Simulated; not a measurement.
# Heat capacity of LiCl from its phonons

LiCl (space group P6₃mc, No. 186), a = 3.799 Å and c = 6.038 Å. The phonons behind the curve were computed with LDA by linear response on a 3 × 3 × 2 mesh of wavevectors, at the computed lattice constants.

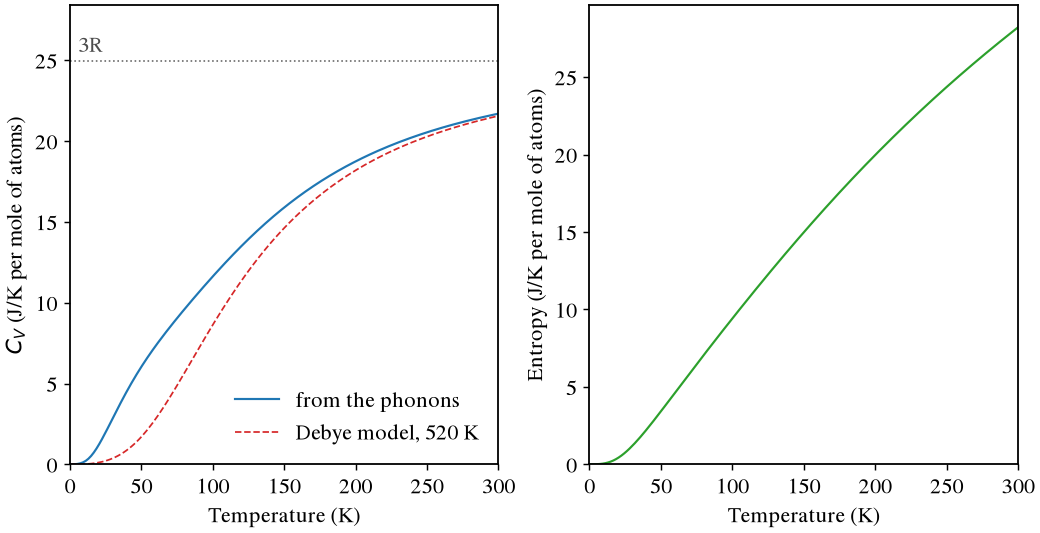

At 300 K the heat capacity is 21.7 J/K per mole of atoms, 87 % of the classical 3R = 24.9. Half of 3R is reached at 109 K. The highest phonon frequency is 464 cm⁻¹, which corresponds to 668 K: far below that temperature the stiffest modes are hardly excited. The dashed line is a Debye model with 520 K, taken from the second moment of the spectrum. It departs most near 60 K, where it is 4.5 J/K lower than the sum over the computed modes. The vibrational entropy at 300 K is 28.2 J/K per mole of atoms. All of this is harmonic, at constant volume.

This is not the usual form of LiCl, which has the space group Fm3̄m.

Measured cost: 2 min on 2 threads of Intel Xeon Platinum 8488C (Sapphire Rapids), shared host (DFPT phonons, LDA, LiCl, 4 atoms, k-mesh 6×6×4, cutoff 420 eV, q-mesh 3×3×2).
